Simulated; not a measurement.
**CHGeN (triplet): one geometry, many settings**

What do other methods and options give for CHGeN (triplet) at this geometry, and how long do they take?

Method: the settings change from run to run; program: unnamed code, Gaussian basis.

14 further runs of the same task are left out: 5 that didn't finish, 9 set aside as unsound or not needed. Runs told in other sessions of the task aren't counted.

## Step 1: The geometry

The geometry is a PBE0/def2-TZVP stationary point (not a proven minimum) of the parent state, kept for this charge and spin. No spin-orbit coupling is included. The filled d shell of Ge may be among the frozen orbitals whatever the setting's name suggests.

4 atoms, charge 0, spin multiplicity 3.

Atoms are counted from 1 here; the program's logs count them from 0.

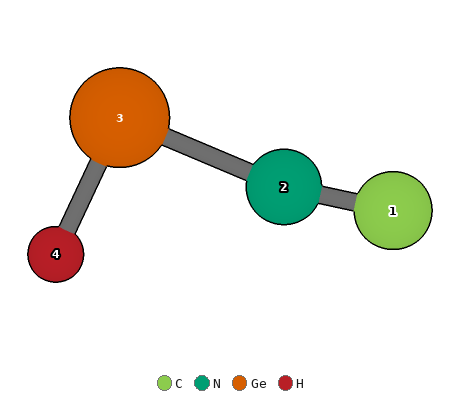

The geometry (carbon green, nitrogen teal, germanium orange, hydrogen red); atoms are numbered from 1 in the order of the file.

## Step 2: CCSD(T) on UHF/STO-3G

File in.yaml:

```yaml
crystal:
  periodic: [false, false, false]
  atoms:
    - {symbol: C, position_ang: [0.000000, -0.025393, 2.411996]}
    - {symbol: N, position_ang: [0.000000, 0.104738, 1.243296]}
    - {symbol: Ge, position_ang: [0.000000, -0.037454, -0.627336]}
    - {symbol: H, position_ang: [0.000000, 1.546360, -0.808140]}
basis:
  gaussian: {orbitals: STO-3G}
magnetization: {spin_polarized: true, initial_magnetization: 2}
correlation: {method: ccsd_t, electrons: valence}
scf: {lower_state_search: off}
```

Run with:

```sh
$ dft run in.yaml --threads 1 --pin off --events-out ev --progress --plain --max-ram 2393MiB
```

Log:

```text
Functional definition: HF
  name "HF"
  cite "Fock, Z. Phys. 61, 126 (1930) doi:10.1007/BF01340294"
  parent pbe
  exchange = exact_x
  correlation = 0
these checks for a lower state are left out or cut short: stability, starts, cluster_reference, orbital_swaps, neighbouring_geometries, increment
328 factors; integrals over basis functions are off by at most 3.0e-5 eV
mean field evaluation 1: about -58321.9741 eV, gradient 8.9e0 eV
mean field evaluation 2: about -58322.0032 eV, gradient 8.8e0 eV
mean field evaluation 4: about -58323.5292 eV, gradient 1.4e0 eV
mean field evaluation 8: about -58323.6034 eV, gradient 2.0e-1 eV
mean field evaluation 16: about -58323.6062 eV, gradient 1.9e-6 eV
mean field -58323.60617738 eV, -2143.3529938586 hartree, gradient 1.9e-6 eV, S^2 2.029553; 0 other end points of the search recorded, 0 dependent functions left out
11 core orbitals not correlated: weight in the atoms' cores, before any rotation towards them, 1.000 or more for the frozen orbitals, at most 0.000 for the correlated occupied ones
reference -58323.60617738 eV, -2143.3529938586 hartree; 13, 11 occupied and 5, 7 virtual orbitals, 328 factors
second order -4.04734672 eV of doubles, -0.00000000 eV of singles
cycle   1  -4.10296039 eV  change   -5.6e-2 eV  update   1.0e-1
cycle   2  -4.37710106 eV  change   -2.7e-1 eV  update   3.5e-2
cycle   3  -4.49680226 eV  change   -1.2e-1 eV  update   2.0e-2
cycle   4  -4.50909091 eV  change   -1.2e-2 eV  update   7.4e-3
cycle   5  -4.50996740 eV  change   -8.8e-4 eV  update   3.4e-3
cycle   6  -4.50988171 eV  change    8.6e-5 eV  update   2.3e-3
cycle   7  -4.51000695 eV  change   -1.3e-4 eV  update   1.5e-3
cycle   8  -4.51049578 eV  change   -4.9e-4 eV  update   8.8e-4
cycle   9  -4.51066658 eV  change   -1.7e-4 eV  update   3.9e-4
cycle  10  -4.51061000 eV  change    5.7e-5 eV  update   1.8e-4
cycle  11  -4.51059979 eV  change    1.0e-5 eV  update   8.2e-5
cycle  12  -4.51057639 eV  change    2.3e-5 eV  update   4.3e-5
cycle  13  -4.51058634 eV  change   -1.0e-5 eV  update   2.2e-5
perturbative correction -0.15924340 eV, -0.0058520870 hartree
Total energy: -58328.27600713 eV, -2143.5246069364 hartree
Checks for a lower state left out: stability, starts, cluster_reference, orbital_swaps, neighbouring_geometries, increment
```

Run time: 0.39 s. Hardware: 1 thread of Arm Neoverse V2, shared host.

From the report: ⟨S²⟩ of the determinant 2.030 (pure triplet: 2.00); correlation -4.6698 eV; T1 0.018; largest double amplitude 0.10.

## Step 3: HF (UHF)/6-31G

Edit in.yaml of step 2 so:

```diff
@@ -8,5 +8,5 @@
 basis:
-  gaussian: {orbitals: STO-3G}
+  gaussian: {orbitals: 6-31G}
 magnetization: {spin_polarized: true, initial_magnetization: 2}
-correlation: {method: ccsd_t, electrons: valence}
-scf: {lower_state_search: off}
+hamiltonian: {xc: hf}
+output: {forces: true, orbitals: {seedname: orbitals}}
```

Same command.

Log:

```text
Functional definition: HF
  name "HF"
  cite "Fock, Z. Phys. 61, 126 (1930) doi:10.1007/BF01340294"
  parent pbe
  exchange = exact_x
  correlation = 0
541 factors; integrals over basis functions are off by at most 5.0e-4 eV
mean field evaluation 1: about -58986.1818 eV, gradient 1.6e1 eV
mean field evaluation 2: about -58986.2521 eV, gradient 1.6e1 eV
mean field evaluation 4: about -58988.5225 eV, gradient 3.3e0 eV
mean field evaluation 8: about -58988.6801 eV, gradient 3.4e-1 eV
mean field evaluation 16: about -58988.6852 eV, gradient 2.4e-5 eV
mean field evaluation 32: about -58983.4451 eV, gradient 1.7e0 eV
mean field -58988.68519815 eV, -2167.7941970651 hartree, gradient 2.4e-5 eV, S^2 2.020324; 2 other end points of the search recorded, 0 dependent functions left out
the calculation of the forces begins
reference -58988.68519815 eV, -2167.7941970651 hartree; 24, 22 occupied and 25, 27 virtual orbitals, 541 factors
Total energy: -58988.68519815 eV, -2167.7941970651 hartree
Atom 0 at     0.000000    -0.025393     2.411996 Å, force    -0.000000     0.188701     0.104914 eV/Å
Atom 1 at     0.000000     0.104738     1.243296 Å, force     0.000000    -1.137250    -0.438559 eV/Å
Atom 2 at     0.000000    -0.037454    -0.627336 Å, force    -0.000000     1.706955     1.189576 eV/Å
Atom 3 at     0.000000     1.546360    -0.808140 Å, force     0.000000    -0.758406    -0.855930 eV/Å
Dipole moment:    -0.000000    -0.158532    -0.864598 e Å
```

Run time: 1.5 s. Hardware: 1 thread of Arm Neoverse V2, shared host.

From the report: ⟨S²⟩ of the determinant 2.020 (pure triplet: 2.00).

## Step 4: BCCD(T) on UHF/cc-pVDZ

Edit in.yaml of step 3 so:

```diff
@@ -8,5 +8,4 @@
 basis:
-  gaussian: {orbitals: 6-31G}
+  gaussian: {orbitals: cc-pVDZ}
 magnetization: {spin_polarized: true, initial_magnetization: 2}
-hamiltonian: {xc: hf}
-output: {forces: true, orbitals: {seedname: orbitals}}
+correlation: {method: bccd_t, electrons: outside_noble_gas}
```

Same command.

Log:

```text
Functional definition: HF
  name "HF"
  cite "Fock, Z. Phys. 61, 126 (1930) doi:10.1007/BF01340294"
  parent pbe
  exchange = exact_x
  correlation = 0
642 factors; integrals over basis functions are off by at most 1.1e-3 eV
mean field evaluation 1: about -58995.3611 eV, gradient 1.8e1 eV
mean field evaluation 2: about -58995.4528 eV, gradient 1.8e1 eV
mean field evaluation 4: about -58998.1491 eV, gradient 3.3e0 eV
mean field evaluation 8: about -58998.3330 eV, gradient 3.1e-1 eV
mean field evaluation 16: about -58995.3641 eV, gradient 1.8e1 eV
mean field evaluation 32: about -58996.3135 eV, gradient 3.4e-3 eV
mean field evaluation 64: about -58996.3135 eV, gradient 9.5e-3 eV
mean field evaluation 96: about -58989.9668 eV, gradient 2.1e1 eV
mean field evaluation 128: about -58994.8798 eV, gradient 1.0e-2 eV
mean field evaluation 160: about -58995.5409 eV, gradient 2.9e0 eV
mean field -58998.33785013 eV, -2168.1489254825 hartree, gradient 3.6e-6 eV, S^2 2.023116; 4 other end points of the search recorded, 0 dependent functions left out
determinant -58998.33785013 eV, -2168.1489254825 hartree, with singles and doubles -59007.73839799 eV, -2168.4943892446 hartree
determinant -58996.31353653 eV, -2168.0745333299 hartree, with singles and doubles -59005.63178839 eV, -2168.4169727698 hartree
determinant -58996.13434326 eV, -2168.0679480987 hartree, with singles and doubles -59006.24041199 eV, -2168.4393392745 hartree
determinant -58994.87984861 eV, -2168.0218462707 hartree, with singles and doubles -59003.85670503 eV, -2168.3517396592 hartree
16 core orbitals not correlated: weight in the atoms' cores, before any rotation towards them, 0.998 or more for the frozen orbitals, at most 0.001 for the correlated occupied ones
reference -58998.33785013 eV, -2168.1489254825 hartree; 8, 6 occupied and 36, 38 virtual orbitals, 642 factors
second order -8.75046082 eV of doubles, -0.00000000 eV of singles
cycle   1  -9.36574883 eV  change    3.5e-2 eV  update   1.3e-2
cycle   2  -9.37102532 eV  change   -5.3e-3 eV  update   5.5e-3
cycle   3  -9.37277604 eV  change   -1.8e-3 eV  update   2.1e-3
cycle   4  -9.37024765 eV  change    2.5e-3 eV  update   1.2e-3
cycle   5  -9.37151570 eV  change   -1.3e-3 eV  update   6.3e-4
cycle   6  -9.37142625 eV  change    8.9e-5 eV  update   2.9e-4
cycle   7  -9.37141942 eV  change    6.8e-6 eV  update   1.7e-4
cycle   8  -9.37139908 eV  change    2.0e-5 eV  update   9.3e-5
cycle   9  -9.37138216 eV  change    1.7e-5 eV  update   4.0e-5
cycle  10  -9.37138348 eV  change   -1.3e-6 eV  update   1.6e-5
perturbative correction -0.43521463 eV, -0.0159938426 hartree
Total energy: -59008.14444824 eV, -2168.5093113158 hartree
```

Run time: 7 s. Hardware: 1 thread of Arm Neoverse V2, shared host.

From the report: ⟨S²⟩ of the determinant 2.023 (pure triplet: 2.00); correlation -9.8066 eV; largest double amplitude 0.07.

## Step 5: CCSD on ROHF/6-31G

Edit in.yaml of step 4 so:

```diff
@@ -8,4 +8,4 @@
 basis:
-  gaussian: {orbitals: cc-pVDZ}
-magnetization: {spin_polarized: true, initial_magnetization: 2}
-correlation: {method: bccd_t, electrons: outside_noble_gas}
+  gaussian: {orbitals: 6-31G}
+magnetization: {spin_polarized: false, initial_magnetization: 2}
+correlation: {method: ccsd, electrons: outside_noble_gas}
```

The command is unchanged.

Log:

```text
Functional definition: HF
  name "HF"
  cite "Fock, Z. Phys. 61, 126 (1930) doi:10.1007/BF01340294"
  parent pbe
  exchange = exact_x
  correlation = 0
541 factors; integrals over basis functions are off by at most 5.0e-4 eV
mean field evaluation 1: about -58986.4146 eV, gradient 2.1e1 eV
mean field evaluation 2: about -58986.4836 eV, gradient 2.1e1 eV
mean field evaluation 4: about -58988.5194 eV, gradient 3.6e0 eV
mean field evaluation 8: about -58988.6115 eV, gradient 4.4e-1 eV
mean field evaluation 16: about -58987.8278 eV, gradient 1.4e1 eV
mean field evaluation 32: about -58984.7967 eV, gradient 1.1e-3 eV
mean field evaluation 64: about -58983.3617 eV, gradient 1.3e1 eV
mean field evaluation 96: about -58985.1864 eV, gradient 8.2e0 eV
mean field evaluation 128: about -58984.6117 eV, gradient 4.2e-1 eV
mean field evaluation 160: about -58984.1554 eV, gradient 5.4e0 eV
mean field evaluation 192: about -58984.8457 eV, gradient 7.0e-3 eV
mean field -58988.61570189 eV, -2167.7916431247 hartree, gradient 9.9e-6 eV, S^2 2.000000; 6 other end points of the search recorded, 0 dependent functions left out
mean field evaluation 224: about -58988.6825 eV, gradient 2.1e-1 eV
determinant -58988.61570189 eV, -2167.7916431247 hartree, with singles and doubles -58995.05820535 eV, -2168.0284007600 hartree
determinant -58985.96777889 eV, -2167.6943337494 hartree, with singles and doubles -58993.14888953 eV, -2167.9582346978 hartree
determinant -58985.95850096 eV, -2167.6939927918 hartree, with singles and doubles -58993.16769769 eV, -2167.9589258850 hartree
determinant -58984.79672080 eV, -2167.6512981582 hartree, with singles and doubles -58990.95445745 eV, -2167.8775908062 hartree
16 core orbitals not correlated: weight in the atoms' cores, before any rotation towards them, 0.996 or more for the frozen orbitals, at most 0.001 for the correlated occupied ones
reference -58988.61570189 eV, -2167.7916431247 hartree; 8, 6 occupied and 25, 27 virtual orbitals, 541 factors
second order -6.01797053 eV of doubles, -0.02723319 eV of singles
cycle   1  -6.44165298 eV  change    8.5e-4 eV  update   2.0e-3
cycle   2  -6.44216992 eV  change   -5.2e-4 eV  update   1.6e-3
cycle   3  -6.44130582 eV  change    8.6e-4 eV  update   7.6e-4
cycle   4  -6.44212156 eV  change   -8.2e-4 eV  update   4.5e-4
cycle   5  -6.44277922 eV  change   -6.6e-4 eV  update   2.1e-4
cycle   6  -6.44278053 eV  change   -1.3e-6 eV  update   1.2e-4
cycle   7  -6.44257371 eV  change    2.1e-4 eV  update   5.4e-5
cycle   8  -6.44254065 eV  change    3.3e-5 eV  update   1.5e-5
cycle   9  -6.44253779 eV  change    2.9e-6 eV  update   5.3e-6
Total energy: -58995.05823968 eV, -2168.0284020214 hartree
```

Wall time 4.3 s (1 thread of Arm Neoverse V2, shared host).

From the report: correlation -6.4425 eV; T1 0.025; largest double amplitude 0.07.

## Step 6: MP2 on ROHF/STO-3G

Edit in.yaml of step 5 so:

```diff
@@ -8,4 +8,5 @@
 basis:
-  gaussian: {orbitals: 6-31G}
+  gaussian: {orbitals: STO-3G}
 magnetization: {spin_polarized: false, initial_magnetization: 2}
-correlation: {method: ccsd, electrons: outside_noble_gas}
+correlation: {method: mp2, electrons: all}
+output: {forces: true}
```

Launched as before.

Log:

```text
Functional definition: HF
  name "HF"
  cite "Fock, Z. Phys. 61, 126 (1930) doi:10.1007/BF01340294"
  parent pbe
  exchange = exact_x
  correlation = 0
328 factors; integrals over basis functions are off by at most 3.0e-5 eV
mean field evaluation 1: about -58322.2980 eV, gradient 9.3e0 eV
mean field evaluation 2: about -58322.3259 eV, gradient 9.2e0 eV
mean field evaluation 4: about -58323.5341 eV, gradient 1.5e0 eV
mean field evaluation 8: about -58323.5576 eV, gradient 5.1e-2 eV
mean field evaluation 16: about -58320.8364 eV, gradient 3.3e0 eV
mean field -58323.55761308 eV, -2143.3512091534 hartree, gradient 1.6e-6 eV, S^2 2.000000; 1 other end points of the search recorded, 0 dependent functions left out
mean field evaluation 32: about -58323.5920 eV, gradient 5.1e-1 eV
reference -58323.55761308 eV, -2143.3512091534 hartree; 24, 22 occupied and 5, 7 virtual orbitals, 328 factors
second order -4.16976052 eV of doubles, -0.01102310 eV of singles
the calculation of the forces begins
Total energy: -58327.73839670 eV, -2143.5048501176 hartree
Atom 0 at     0.000000    -0.025393     2.411996 Å, force     0.000000    -0.336495     5.671629 eV/Å
Atom 1 at     0.000000     0.104738     1.243296 Å, force    -0.000000    -0.880842    -7.288201 eV/Å
Atom 2 at     0.000000    -0.037454    -0.627336 Å, force     0.000000     3.673419     2.411149 eV/Å
Atom 3 at     0.000000     1.546360    -0.808140 Å, force     0.000000    -2.456082    -0.794577 eV/Å
Dipole moment:    -0.000000    -0.193518    -1.033780 e Å
```

Wall time 0.63 s (1 thread of Arm Neoverse V2, shared host).

## Step 7: CCSD(T) on ROHF/cc-pVDZ

Edit in.yaml of step 6 so:

```diff
@@ -8,5 +8,6 @@
 basis:
-  gaussian: {orbitals: STO-3G}
+  gaussian: {orbitals: cc-pVDZ}
 magnetization: {spin_polarized: false, initial_magnetization: 2}
-correlation: {method: mp2, electrons: all}
+correlation: {method: ccsd_t, electrons: outside_noble_gas}
+accuracy: high
 output: {forces: true}
```

The command is unchanged.

Log:

```text
Functional definition: HF
  name "HF"
  cite "Fock, Z. Phys. 61, 126 (1930) doi:10.1007/BF01340294"
  parent pbe
  exchange = exact_x
  correlation = 0
1254 factors; integrals over basis functions are off by at most 4.4e-9 eV
mean field evaluation 1: about -58995.7261 eV, gradient 2.2e1 eV
mean field evaluation 2: about -58995.7355 eV, gradient 2.2e1 eV
mean field evaluation 4: about -58998.1019 eV, gradient 3.8e0 eV
mean field evaluation 8: about -58998.2365 eV, gradient 1.9e-1 eV
mean field evaluation 16: about -58997.2217 eV, gradient 1.5e1 eV
mean field evaluation 32: about -58995.5288 eV, gradient 5.0e-3 eV
mean field evaluation 64: about -58993.9792 eV, gradient 1.5e1 eV
mean field evaluation 96: about -58990.3946 eV, gradient 9.0e0 eV
mean field evaluation 128: about -58994.3938 eV, gradient 2.6e-1 eV
mean field -58998.23757073 eV, -2168.1452402827 hartree, gradient 4.4e-8 eV, S^2 2.000000; 1 other end points of the search recorded, 0 dependent functions left out
16 core orbitals not correlated: weight in the atoms' cores, before any rotation towards them, 0.998 or more for the frozen orbitals, at most 0.001 for the correlated occupied ones
reference -58998.23757073 eV, -2168.1452402827 hartree; 8, 6 occupied and 36, 38 virtual orbitals, 1254 factors
second order -8.80548619 eV of doubles, -0.03984275 eV of singles
cycle   1  -8.98947225 eV  change   -1.4e-1 eV  update   1.0e-1
cycle   2  -9.36415503 eV  change   -3.7e-1 eV  update   3.6e-2
cycle   3  -9.48290715 eV  change   -1.2e-1 eV  update   2.1e-2
cycle   4  -9.48263677 eV  change    2.7e-4 eV  update   8.9e-3
cycle   5  -9.48679367 eV  change   -4.2e-3 eV  update   4.6e-3
cycle   6  -9.48719728 eV  change   -4.0e-4 eV  update   1.9e-3
cycle   7  -9.48723669 eV  change   -3.9e-5 eV  update   6.5e-4
cycle   8  -9.48746629 eV  change   -2.3e-4 eV  update   3.1e-4
cycle   9  -9.48745212 eV  change    1.4e-5 eV  update   1.6e-4
cycle  10  -9.48741051 eV  change    4.2e-5 eV  update   8.6e-5
cycle  11  -9.48746655 eV  change   -5.6e-5 eV  update   5.9e-5
cycle  12  -9.48744008 eV  change    2.6e-5 eV  update   3.5e-5
cycle  13  -9.48746339 eV  change   -2.3e-5 eV  update   1.6e-5
cycle  14  -9.48745598 eV  change    7.4e-6 eV  update   7.8e-6
cycle  15  -9.48745186 eV  change    4.1e-6 eV  update   2.8e-6
cycle  16  -9.48745273 eV  change   -8.6e-7 eV  update   1.2e-6
cycle  17  -9.48745231 eV  change    4.2e-7 eV  update   4.7e-7
cycle  18  -9.48745229 eV  change    2.2e-8 eV  update   1.9e-7
cycle  19  -9.48745228 eV  change    4.4e-9 eV  update   9.3e-8
cycle  20  -9.48745229 eV  change  -5.3e-10 eV  update   5.0e-8
cycle  21  -9.48745227 eV  change    1.2e-8 eV  update   3.1e-8
cycle  22  -9.48745195 eV  change    3.3e-7 eV  update   9.6e-8
cycle  23  -9.48745201 eV  change   -6.0e-8 eV  update   3.2e-8
cycle  24  -9.48745198 eV  change    2.6e-8 eV  update   1.2e-8
cycle  25  -9.48745199 eV  change   -6.9e-9 eV  update   5.6e-9
cycle  26  -9.48745199 eV  change  -6.3e-10 eV  update   2.4e-9
cycle  27  -9.48745199 eV  change   6.0e-10 eV  update   1.2e-9
perturbative correction -0.40585811 eV, -0.0149150105 hartree
the calculation of the forces begins
Total energy: -59008.13088083 eV, -2168.5088127229 hartree
Atom 0 at     0.000000    -0.025393     2.411996 Å, force     0.000000    -0.237776     2.951302 eV/Å
Atom 1 at     0.000000     0.104738     1.243296 Å, force    -0.000000    -0.498972    -2.646146 eV/Å
Atom 2 at     0.000000    -0.037454    -0.627336 Å, force    -0.000000     1.182100     0.474536 eV/Å
Atom 3 at     0.000000     1.546360    -0.808140 Å, force     0.000000    -0.445352    -0.779692 eV/Å
Dipole moment:    -0.000000    -0.060431    -0.839599 e Å
```

It took 21 s on 1 thread of Arm Neoverse V2, shared host; peak memory 0.35 GiB.

From the report: correlation -9.8933 eV; T1 0.026; largest double amplitude 0.07.

## Step 8: All runs side by side

Where basis and cores are those of an earlier UCCSDT(Q)/cc-pVDZ run (-59008.2027 eV), and the records show the same count of frozen orbitals and kind of state, the miss against it is given; a blank cell means that this couldn't be shown.

| level | correlated | functions | energy (eV) | from UCCSDT(Q) (meV) | time |
| --- | --- | --- | --- | --- | --- |
| CCSD(T) on UHF/STO-3G | valence | 29 | -58328.2760 |  | 0.39 s |
| HF (UHF)/6-31G |  | 49 | -58988.6852 |  | 1.5 s |
| BCCD(T) on UHF/cc-pVDZ | outside noble gas | 60 | -59008.1444 | 58.3 | 7 s |
| CCSD on ROHF/6-31G | outside noble gas | 49 | -58995.0582 |  | 4.3 s |
| MP2 on ROHF/STO-3G | all | 29 | -58327.7384 |  | 0.63 s |
| CCSD(T) on ROHF/cc-pVDZ | outside noble gas | 60 | -59008.1309 | 71.9 | 21 s |

## Step 9: Outcome

| quantity | value |
| --- | --- |
| runs | 6 |
| quickest | CCSD(T) on UHF/STO-3G, 0.39 s |
| slowest | CCSD(T) on ROHF/cc-pVDZ, 21 s |

In words: Total energies in different bases, with other cores or another treatment of relativity can't be set against each other. «valence» and «outside noble gas» are the program's key words; the logs give how many orbitals each freezes, and for Ga to Kr the 3d shell needn't follow the word's plain sense. CCSD(T) on ROHF/cc-pVDZ took 53 times as long as CCSD(T) on UHF/STO-3G; the jobs differ in more than the method. Among the correlated runs with a miss given, it spans +58 to +72 meV.
